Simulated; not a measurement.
# Charge state −3 of N_i (6-fold void) in AlN (F-43m)

How does the lattice of AlN (F-43m) respond to N_i (6-fold void) at charge −3, and which states lie at the filling edge? The model is a cell of 54 host atoms with 1 N put in.

Main program and level: unnamed code; plane-wave PAW DFT, r2SCAN; relaxation and single points of a defect supercell at fixed charge in a uniform background.

**1. Set-up**

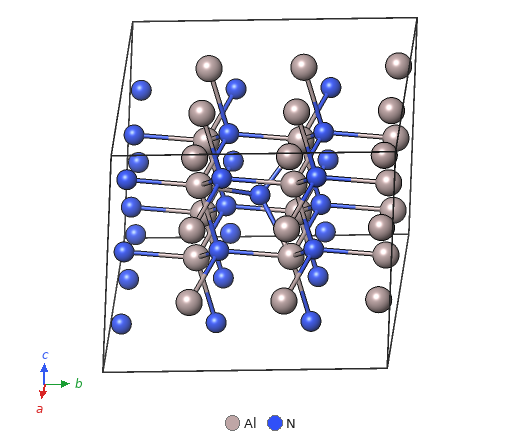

Start, viewed slightly off an axis; aluminium light grey, nitrogen blue. Bonds to atoms that aren't drawn are left out.

The cell holds 55 atoms: 27 Al and 28 N. Cell: a = 9.270 Å, b = 9.270 Å, c = 9.270 Å, α = 60.0°, β = 60.0°, γ = 60.0°. It derives from AlN (space group F-43m). Nearest the centre at fractional (0.875, 0.208, 0.208): N55 at 0.00 Å, N2 at 1.81 Å, N40 at 1.81 Å, N44 at 1.81 Å, Al7 at 1.81 Å, Al3 at 1.81 Å, Al45 at 1.81 Å, Al1 at 2.84 Å. The cell carries charge −3.

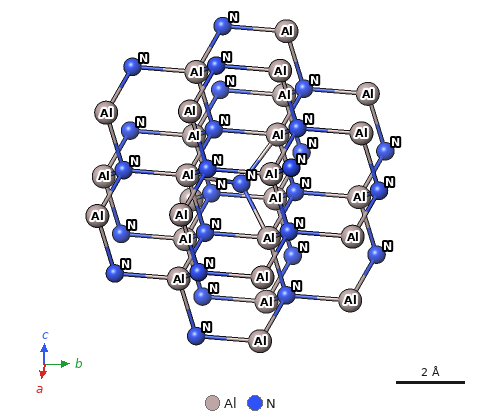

The atoms within 5 Å of the centre.

Coordinates:

```xyz
55
Lattice="0.0000 6.5546 6.5546 6.5546 0.0000 6.5546 6.5546 6.5546 0.0000" Properties=species:S:1:pos:R:3 pbc="T T T"
Al    0.0000    0.0000    0.0000
N     1.0924    1.0924    1.0924
Al    2.1849    2.1849    0.0000
N     3.2773    3.2773    1.0924
Al    4.3698    4.3698    0.0000
N     5.4622    5.4622    1.0924
Al    2.1849    0.0000    2.1849
N     3.2773    1.0924    3.2773
Al    4.3698    2.1849    2.1849
N     5.4622    3.2773    3.2773
Al    6.5546    4.3698    2.1849
N     7.6471    5.4622    3.2773
Al    4.3698    0.0000    4.3698
N     5.4622    1.0924    5.4622
Al    6.5546    2.1849    4.3698
N     7.6471    3.2773    5.4622
Al    8.7395    4.3698    4.3698
N     9.8320    5.4622    5.4622
Al    0.0000    2.1849    2.1849
N     1.0924    3.2773    3.2773
Al    2.1849    4.3698    2.1849
N     3.2773    5.4622    3.2773
Al    4.3698    6.5546    2.1849
N     5.4622    7.6471    3.2773
Al    2.1849    2.1849    4.3698
N     3.2773    3.2773    5.4622
Al    4.3698    4.3698    4.3698
N     5.4622    5.4622    5.4622
Al    6.5546    6.5546    4.3698
N     7.6471    7.6471    5.4622
Al    4.3698    2.1849    6.5546
N     5.4622    3.2773    7.6471
Al    6.5546    4.3698    6.5546
N     7.6471    5.4622    7.6471
Al    8.7395    6.5546    6.5546
N     9.8320    7.6471    7.6471
Al    0.0000    4.3698    4.3698
N     1.0924    5.4622    5.4622
Al    2.1849    6.5546    4.3698
N     3.2773    7.6471    5.4622
Al    4.3698    8.7395    4.3698
N     5.4622    9.8320    5.4622
Al    2.1849    4.3698    6.5546
N     3.2773    5.4622    7.6471
Al    4.3698    6.5546    6.5546
N     5.4622    7.6471    7.6471
Al    6.5546    8.7395    6.5546
N     7.6471    9.8320    7.6471
Al    4.3698    4.3698    8.7395
N     5.4622    5.4622    9.8320
Al    6.5546    6.5546    8.7395
N     7.6471    7.6471    9.8320
Al    8.7395    8.7395    8.7395
N     9.8320    9.8320    9.8320
N     2.7311    7.1009    7.1009
```

Screening for the image-charge correction: ε∞ = 4.64, ε0 = 8.52, computed on the host (DFPT, PBEsol, on the r2SCAN cell), and a cell off the functional's own equilibrium shifts the ionic part.

The cell's shortest repeat is 9.3 Å.

The total moment is held at 2 μB.

**2. Geometry, r2SCAN**

Each atom starts 0.05 Å or so off its site in a random direction: a symmetric start keeps its symmetry, and would miss off-centre moves and Jahn–Teller distortions. Forces are taken at one point at (¼, ¼, ¼). The cell holds 3 electrons more than the neutral one, with a uniform background that keeps it neutral on the whole. The moment is locked at 2 μB to get this spin state; other moments, where tried, are runs of their own.

qm3_M2.relax/input.yaml

```yaml
crystal:
  lattice:
    - [0.0, 6.55463774, 6.55463774]
    - [6.55463774, 0.0, 6.55463774]
    - [6.55463774, 6.55463774, 0.0]
  atoms:
    - { symbol: Al, position: [0.0, 0.0, 0.0] }
    - { symbol: "N", position: [0.08333333, 0.08333333, 0.08333333] }
    - { symbol: Al, position: [0.0, 0.0, 0.33333333] }
    - { symbol: "N", position: [0.08333333, 0.08333333, 0.41666667] }
    - { symbol: Al, position: [0.0, 0.0, 0.66666667] }
    - { symbol: "N", position: [0.08333333, 0.08333333, 0.75] }
    - { symbol: Al, position: [0.0, 0.33333333, 0.0] }
    - { symbol: "N", position: [0.08333333, 0.41666667, 0.08333333] }
    - { symbol: Al, position: [0.0, 0.33333333, 0.33333333] }
    - { symbol: "N", position: [0.08333333, 0.41666667, 0.41666667] }
    - { symbol: Al, position: [0.0, 0.33333333, 0.66666667] }
    - { symbol: "N", position: [0.08333333, 0.41666667, 0.75] }
    - { symbol: Al, position: [0.0, 0.66666667, 0.0] }
    - { symbol: "N", position: [0.08333333, 0.75, 0.08333333] }
    - { symbol: Al, position: [0.0, 0.66666667, 0.33333333] }
    - { symbol: "N", position: [0.08333333, 0.75, 0.41666667] }
    - { symbol: Al, position: [0.0, 0.66666667, 0.66666667] }
    - { symbol: "N", position: [0.08333333, 0.75, 0.75] }
    - { symbol: Al, position: [0.33333333, 0.0, 0.0] }
    - { symbol: "N", position: [0.41666667, 0.08333333, 0.08333333] }
    - { symbol: Al, position: [0.33333333, 0.0, 0.33333333] }
    - { symbol: "N", position: [0.41666667, 0.08333333, 0.41666667] }
    - { symbol: Al, position: [0.33333333, 0.0, 0.66666667] }
    - { symbol: "N", position: [0.41666667, 0.08333333, 0.75] }
    - { symbol: Al, position: [0.33333333, 0.33333333, 0.0] }
    - { symbol: "N", position: [0.41666667, 0.41666667, 0.08333333] }
    - { symbol: Al, position: [0.33333333, 0.33333333, 0.33333333] }
    - { symbol: "N", position: [0.41666667, 0.41666667, 0.41666667] }
    - { symbol: Al, position: [0.33333333, 0.33333333, 0.66666667] }
    - { symbol: "N", position: [0.41666667, 0.41666667, 0.75] }
    - { symbol: Al, position: [0.33333333, 0.66666667, 0.0] }
    - { symbol: "N", position: [0.41666667, 0.75, 0.08333333] }
    - { symbol: Al, position: [0.33333333, 0.66666667, 0.33333333] }
    - { symbol: "N", position: [0.41666667, 0.75, 0.41666667] }
    - { symbol: Al, position: [0.33333333, 0.66666667, 0.66666667] }
    - { symbol: "N", position: [0.41666667, 0.75, 0.75] }
    - { symbol: Al, position: [0.66666667, 0.0, 0.0] }
    - { symbol: "N", position: [0.75, 0.08333333, 0.08333333] }
    - { symbol: Al, position: [0.66666667, 0.0, 0.33333333] }
    - { symbol: "N", position: [0.75, 0.08333333, 0.41666667] }
    - { symbol: Al, position: [0.66666667, 0.0, 0.66666667] }
    - { symbol: "N", position: [0.75, 0.08333333, 0.75] }
    - { symbol: Al, position: [0.66666667, 0.33333333, 0.0] }
    - { symbol: "N", position: [0.75, 0.41666667, 0.08333333] }
    - { symbol: Al, position: [0.66666667, 0.33333333, 0.33333333] }
    - { symbol: "N", position: [0.75, 0.41666667, 0.41666667] }
    - { symbol: Al, position: [0.66666667, 0.33333333, 0.66666667] }
    - { symbol: "N", position: [0.75, 0.41666667, 0.75] }
    - { symbol: Al, position: [0.66666667, 0.66666667, 0.0] }
    - { symbol: "N", position: [0.75, 0.75, 0.08333333] }
    - { symbol: Al, position: [0.66666667, 0.66666667, 0.33333333] }
    - { symbol: "N", position: [0.75, 0.75, 0.41666667] }
    - { symbol: Al, position: [0.66666667, 0.66666667, 0.66666667] }
    - { symbol: "N", position: [0.75, 0.75, 0.75] }
    - { symbol: "N", position: [0.875, 0.208333, 0.208333] }
  host:
    repeats: [3, 3, 3]
    atoms:
      - { symbol: Al, position: [0.0, 0.0, 0.0] }
      - { symbol: "N", position: [0.25, 0.25, 0.25] }
total_charge: -3
basis:
  ecutwfc: 500
  xc_grid: 2
hamiltonian:
  xc: r2scan
kpoints:
  mp_grid: { grid: [1, 1, 1], shift: [0.25, 0.25, 0.25] }
magnetization:
  spin_polarized: true
  initial_magnetization: 2
  spin_locking: { lock_magnetization: hard }
scf:
  occupations: { method: fixed }
  max_iter: 100
output:
  forces: true
  charged_corrections:
    epsilon: 4.64
    static_epsilon: 8.52
    defect_position: [0.875, 0.208333, 0.208333]
relax:
  f_tol: 0.02
  max_steps: 80
  random_displacement: { amplitude: 0.05, seed: 8676 }
checkpoint:
  write: "../qm3_M2.relax.run"
  compress: false
  write_wavefunctions: true
  write_every: 100000
```

Command:

```console
dft run input.yaml --threads 4 --pin off --max-ram 7536MiB --backend cpu --events-out ev --progress --plain --runs-dir out
```

Numbers of over 12 decimals in the logs are rounded to 6 here.

The program printed:

```text
[... repeated set-up lines and file paths are left out, and long positions are rounded to six places ...]
Warning: This run holds its total moment fixed (magnetization.spin_locking.lock_magnetization: hard) and mixes its density by anderson or broyden (scf.mixing.algorithm, typed or taken by auto). [...]
Engine: dft, aarch64-unknown-linux-gnu
Pseudopotentials: kind: paw
Pseudopotential: Al, paw, valence charge 3, recommended cutoff 500 eV (meta_gga), Al.paw
Pseudopotential: N, paw, valence charge 5, recommended cutoff 500 eV (meta_gga), N.paw
Functional definition: r2SCAN
  parameter k0 = 0.174
  parameter k1 = 0.065
  parameter a1 = 4.9479
  exchange = r2scan_x(k0 = k0, k1 = k1, a1 = a1)
  correlation = r2scan_c
Crystal: 55 atoms, lattice volume = 563.217 Å³
Basis set: ecut = 500 eV, 14331 PW (Γ), exchange–correlation on 144×144×144 points (8 copies of the dense FFT grid, shifted against one another)
Bands: 168, of which v1, the nominal top of the filled ones, is band 112 counted from 1 (111 counted from 0)
Symmetry: 1 space group operations
k-points: 1
Non-local potential: Al, projectors of the file, l = 0: 2, l = 1: 2, l = 2: 1
Non-local potential: N, projectors of the file, l = 0: 2, l = 1: 2, l = 2: 1
PAW form: soft (Blöchl's): semilocal exchange-correlation on the pseudo side does not see the compensation charge
PAW frozen core: Al, regenerated for the run's functional (the file was generated under x = pbe(κ = 0.804, μ = 0.219515), c = pbe(β = 0.066725))
PAW frozen core: N, regenerated for the run's functional (the file was generated under x = pbe(κ = 0.804, μ = 0.219515), c = pbe(β = 0.066725))
PAW one-centre angular grid: Al, 302 points (default); XC on 160 Gauss nodes
PAW one-centre angular grid: N, 302 points (default); XC on 160 Gauss nodes
Initial density: superposition of atomic densities (chi_scale 0.1, normalization cell, long waves kept (reshape's long-wave potential 0.15 eV rms))
Starting moments: Σ|m| = 2 μB on 55 of 55 sites
Initial wavefunctions: pseudopotential atomic-orbital guess
Functional: x = r2scan, c = r2scan; τ floored in thin density (d = 2e-4 eV/Å³)
SCF iter   1: F=—  HF=-25425.841234 eV  |F-HF|=—  |Δ(HF+E_count)|=         —  Δρ=6.25e-2 (↑6.25e-2 ↓6.22e-2)  dr2=1.08e2  dr2_τ=3.75e0  dr2_m=2.75e-1  M=2.000 μB ∫|m|=2.002 μB  β_m=1.20  ethr=3.10e-3  ⟨swp⟩=5.0  Hψ=1090  notcnv=0  defer=100
preconditioner: auto → Resta (q_TF=auto, 2.340 Å⁻¹)  ε∞=3.4  [insulator: Δε(μ)=0.364 eV  Ē_g=15.222 eV  n_scr=112 (ndim 8)  ℏωp=23.4 eV  f_vac=0.000  ε∞_Penn≈3.4]
spin=Collinear: Resta preconditioning applied to the charge; magnetization (m = ρ↑ − ρ↓) channel mixes plain (no charge-response kernel on spin).
SCF iter   2: F=—  HF=-25407.508723 eV  |F-HF|=—  |Δ(HF+E_count)|=    1.83e1  Δρ=3.28e-2 (↑3.28e-2 ↓3.27e-2)  dr2=2.90e1  dr2_τ=2.87e-1  dr2_m=1.45e-2  M=2.000 μB ∫|m|=2.115 μB  β_m=1.20  ethr=3.10e-3  ⟨swp⟩=3.0  Hψ=595  notcnv=0  defer=107  κ⁻¹=1.0e0(r=1)
SCF iter   3: F=—  HF=-25405.009963 eV  |F-HF|=—  |Δ(HF+E_count)|=    2.50e0  Δρ=1.76e-2 (↑1.76e-2 ↓1.73e-2)  dr2=4.70e0  dr2_τ=5.07e-2  dr2_m=6.83e-3  M=2.000 μB ∫|m|=2.228 μB  β_m=1.20  ethr=3.10e-3  ⟨swp⟩=2.0  Hψ=532  notcnv=0  defer=104  κ⁻¹=7.7e-2(r=2)
SCF iter   4: F=—  HF=-25405.456798 eV  |F-HF|=—  |Δ(HF+E_count)|=   4.47e-1  Δρ=1.16e-2 (↑1.16e-2 ↓1.15e-2)  dr2=1.71e0  dr2_τ=2.56e-2  dr2_m=3.53e-3  M=2.000 μB ∫|m|=2.255 μB  β_m=1.20  ethr=2.10e-3  ⟨swp⟩=2.0  Hψ=302  notcnv=0  defer=106  κ⁻¹=1.7e-2(r=3)
SCF iter   5: F=—  HF=-25405.544937 eV  |F-HF|=—  |Δ(HF+E_count)|=   8.81e-2  Δρ=6.93e-3 (↑6.87e-3 ↓6.93e-3)  dr2=5.65e-1  dr2_τ=1.16e-2  dr2_m=7.69e-4  M=2.000 μB ∫|m|=2.251 μB  β_m=1.20  ethr=7.63e-4  ⟨swp⟩=2.0  Hψ=306  notcnv=0  defer=108  κ⁻¹=8.2e-3(r=4)
SCF iter   6: F=—  HF=-25405.607244 eV  |F-HF|=—  |Δ(HF+E_count)|=   6.23e-2  Δρ=1.53e-3 (↑1.21e-3 ↓1.53e-3)  dr2=3.22e-2  dr2_τ=4.27e-4  dr2_m=9.90e-4  M=2.000 μB ∫|m|=2.251 μB  β_m=1.20  ethr=2.52e-4  ⟨swp⟩=3.5  Hψ=494  notcnv=0  defer=108  κ⁻¹=6.8e-4(r=5)
SCF iter   7: F=—  HF=-25405.618415 eV  |F-HF|=—  |Δ(HF+E_count)|=   1.12e-2  Δρ=8.82e-4 (↑8.25e-4 ↓8.82e-4)  dr2=1.62e-2  dr2_τ=1.25e-4  dr2_m=8.93e-5  M=2.000 μB ∫|m|=2.238 μB  β_m=1.20  ethr=1.44e-5  ⟨swp⟩=3.0  Hψ=443  notcnv=0  defer=108  κ⁻¹=8.3e-5(r=6)
SCF iter   8: F=—  HF=-25405.620037 eV  |F-HF|=—  |Δ(HF+E_count)|=   1.62e-3  Δρ=4.93e-4 (↑4.13e-4 ↓4.93e-4)  dr2=3.37e-3  dr2_τ=3.59e-5  dr2_m=6.17e-5  M=2.000 μB ∫|m|=2.238 μB  β_m=1.20  ethr=7.24e-6  ⟨swp⟩=2.5  Hψ=411  notcnv=0  defer=108  κ⁻¹=3.6e-5(r=7)
SCF iter   9: F=—  HF=-25405.621623 eV  |F-HF|=—  |Δ(HF+E_count)|=   1.59e-3  Δρ=2.60e-4 (↑2.34e-4 ↓2.60e-4)  dr2=1.16e-3  dr2_τ=7.35e-6  dr2_m=2.37e-5  M=2.000 μB ∫|m|=2.239 μB  β_m=1.20  ethr=1.51e-6  ⟨swp⟩=2.5  Hψ=565  notcnv=0  defer=108  κ⁻¹=3.5e-6(r=8)
SCF iter  10: F=—  HF=-25405.621973 eV  |F-HF|=—  |Δ(HF+E_count)|=   3.50e-4  Δρ=1.62e-4 (↑1.38e-4 ↓1.62e-4)  dr2=4.52e-4  dr2_τ=2.51e-6  dr2_m=7.90e-6  M=2.000 μB ∫|m|=2.239 μB  β_m=1.20  ethr=5.17e-7  ⟨swp⟩=2.0  Hψ=466  notcnv=0  defer=108  κ⁻¹=5.6e-6(r=8)
[...]
relax step  12: F+E_penalty+E_count = -25413.77628557 eV  Δ(F+E_penalty+E_count) = -2.912e-3 eV  max|allowed force component| = 5.049e-2 eV/Å  Δτ_max = 0.0160 Å  (7 SCF iters, dr2 threshold 6.23e-7 eV, accepted)
relax step  13: F+E_penalty+E_count = -25413.77682359 eV  Δ(F+E_penalty+E_count) = -5.380e-4 eV  max|allowed force component| = 3.675e-2 eV/Å  Δτ_max = 0.0048 Å  (7 SCF iters, accepted)
relax step  14: F+E_penalty+E_count = -25413.77287942 eV  Δ(F+E_penalty+E_count) = +3.944e-3 eV  max|allowed force component| = 1.449e-1 eV/Å  Δτ_max = 0.0148 Å  (8 SCF iters, rejected (line search))
[...]
relax step  15: F+E_penalty+E_count = -25413.77705118 eV  Δ(F+E_penalty+E_count) = -2.276e-4 eV  max|allowed force component| = 7.810e-3 eV/Å  Δτ_max = 0.0062 Å  (8 SCF iters, accepted)
NSCF: frozen V_eff on 1 k-points
the band table was solved once a step of the walk had ended and its energy, with any forces and stress, was formed, with the checks that follow a solve (1930 applications of the Hamiltonian). They found nothing against the state; [...]
iter 1 solved again at ethr=1.96e-11 eV; its pass at ethr=3.10e-3 eV (dr2=4.39e-8 eV) is discarded
SCF iter   1: F=—  HF=-25413.777051 eV  |F-HF|=—  |Δ(HF+E_count)|=         —  Δρ=1.93e-6 (↑1.87e-6 ↓1.93e-6)  dr2=4.39e-8  dr2_τ=6.31e-10  dr2_m=4.16e-10  M=2.000 μB ∫|m|=2.205 μB  β_m=1.20  ethr=1.96e-11  ⟨swp⟩=1.0  Hψ=940  notcnv=0
SCF iter   2: F=-25413.777051 eV  HF=-25413.777051 eV  |F-HF|=1.88e-8  |Δ(HF+E_count)|=   1.72e-8  Δρ=1.41e-6 (↑1.40e-6 ↓1.41e-6)  dr2=2.42e-8  dr2_τ=3.19e-10  dr2_m=2.25e-11  M=2.000 μB ∫|m|=2.205 μB  ethr=1.96e-11  ⟨swp⟩=3.0  Hψ=653  notcnv=0
SCF 16 converged in 2 iterations: F = -25413.777051 eV  dr2 = 2.42e-8
NSCF: frozen V_eff on 1 k-points
the band table was solved once a step of the walk had ended and its energy, with any forces and stress, was formed, with the checks that follow a solve (1306 applications of the Hamiltonian). They found nothing against the state; [...]
SCF converged after 2 iterations
Stability not checked: this state was not tested for a lower state beside it, because the mixer in use, unlike msr1, does not test its closes by its own steps (another_mixer; see scf.mixing.algorithm and scf.lower_state_search)
Magnetization: 2.0000 μB (113.0000 up, 111.0000 down)
Absolute magnetization: 2.2123 μB (∫|ρ↑−ρ↓|, with the PAW one-centre terms)
Spin contamination: 0.0098 ħ² per cell (⟨S²⟩ above its minimum at these occupations)
Per-site moments (μB) at R_I (Å): [(0.000488511, 0.747759), (-0.00111353, 0.747759), (0.00178842, 0.740079), [... 52 left out ...]
Free energy (F): -25413.777051 eV
Harris-Foulkes:  -25413.777051 eV  (|F-HF|=1.88e-8)
Internal energy: -25413.777051 eV  (E = F + TS)
E sigma→0 (E₀):  -25413.777051 eV
Fermi energy:    10.504346 (↑ 10.747168, ↓ 8.575689) eV
--- Per-component energies (eV) ---
  E_band       = 375.804796
  E_kinetic    = 4546.299257
  E_local      = -6286.874560  (includes V_loc(G=0)·N_el)
  E_nonlocal   = 1523.064079
  E_hartree    = 2214.223878
  E_xc         = -2764.754444
  E_vxc        = -3352.561929  (∫ρ·V_xc dr)
  E_paw        = -16402.696277  (= ΣΔE_a)
  E_vpaw       = -662.735990  (= ΣTr[D̂ρ^β])
  E_aug_tail   = 0.000490  (compensation charges beyond the density's cutoff)
  E_vtau       = 180.165607  (kinetic-family band-sum trace: ∫τ·v_τ [+ j·A + Jᵃ·Aᵃ] dr)
  E_ewald      = -8240.588748
  E_core_change = -2.450726  (= ΣΔE_core)
  E_smearing   = -0.000000  (= −TS)
  E_closure    = -0.000000  (closes the sum)
  E_deformation_potential = -52.178222  (in the stress; not in F)
  Σ components = -25413.777051   (vs F -25413.777051, Δ=0.00e0)
--- Forces (eV/Å), atoms counted from 1 ---
  atom   1  Al    -0.00135050     0.00074586    -0.00141792
  atom   2  N     -0.00677167     0.00091331     0.00243834
  atom   3  Al     0.00734232     0.00063536    -0.00829473
  [... 3 atoms left out ...]
  atom   7  Al     0.00352129    -0.00263672    -0.00223505
  [... 30 atoms left out ...]
  atom  38  N     -0.00124171    -0.00267867    -0.00080247
  atom  39  Al     0.00015832     0.00030681    -0.00128241
  atom  40  N     -0.00109788     0.00115235     0.00473493
  [... 3 atoms left out ...]
  atom  44  N      0.00214567     0.00356977     0.00162271
  atom  45  Al    -0.00135401    -0.00032658    -0.00432299
  [... 9 atoms left out ...]
  atom  55  N     -0.00012461    -0.00583543     0.00346688
  max |Σ_I F_I| component: 3.76e-2 eV/Å
--- Charged-cell corrections in eV (Makov–Payne, q = -3.000 e, ε = 8.520) ---
  F (periodic)     = -25413.777051  (uncorrected; the corrections below are reported, never added to it)
  E_corr1          = +2.659943  (monopole, q²α_M/2εL)
  F Makov-Payne    = -25411.117108  (F + E_corr1; no measured alignment; for a localised charge, not one spread in a band: unchecked)
  no potential alignment in this run, which stands beside a crystal: run the host's input off dft write-host-input, and read the two finished runs by dft place-levels (neither reads a slab, a wire or a sheet, whose cell leaves a vacuum)
--- Band table (eV) ---
  k-point 0 ↑: bands = ["-9.0345", "-8.3387", "-7.9914", "-7.8022", [... 160 left out ...] "18.8395", "18.8533", "18.9486", "19.1078"]
  k-point 0 ↓: bands = ["-8.9420", "-8.1825", "-7.7771", "-7.7664", [... 160 left out ...] "18.9064", "18.9185", "19.1124", "19.1742"]
--- Relaxed structure (15 steps of the walk, 12 accepted, 0 SCFs on fresh bases) ---
  F+E_penalty+E_count = -25413.77705118 eV   max|allowed force component| = 7.810e-3 eV/Å
  atoms:
    - { symbol: Al, position: [0.003216, -0.004873, -0.002062] }
    - { symbol: N, position: [0.107964, 0.062933, 0.063365] }
    - { symbol: Al, position: [0.008300, 0.007867, 0.323654] }
    [... 3 atoms left out ...]
    - { symbol: Al, position: [-0.011273, 0.322554, 0.013876] }
    [... 30 atoms left out ...]
    - { symbol: N, position: [0.749997, 0.083889, 0.080780] }
    - { symbol: Al, position: [0.668155, 0.002068, 0.331954] }
    - { symbol: N, position: [0.740452, 0.074373, 0.429574] }
    [... 3 atoms left out ...]
    - { symbol: N, position: [0.729041, 0.441856, 0.063358] }
    - { symbol: Al, position: [0.674010, 0.342116, 0.323729] }
    [... 9 atoms left out ...]
    - { symbol: N, position: [0.910182, 0.244019, 0.254108] }
```

Run time: 4.8 min. Hardware: 4 threads of Arm Neoverse V1, shared host; peak memory 1.8 GiB; 19 min of CPU time.

[end of part 1 of 2]

[Logs are printed without paths, hosts, clocks, repeated set-up lines and the standing remarks that a program may print on its own settings, such as how far it seeks lower states.]

[Hosts, paths, dates, database ids (printed as entryN), source tags and the programs' standing remarks are cut or masked in the printed files.]

[A defect's name tells the site on which it was built; relaxed atoms can leave that site.]

[For some hosts the program warned that the k-mesh of the response run may be too coarse for force constants and the static dielectric constant; such warnings are not shown here.]
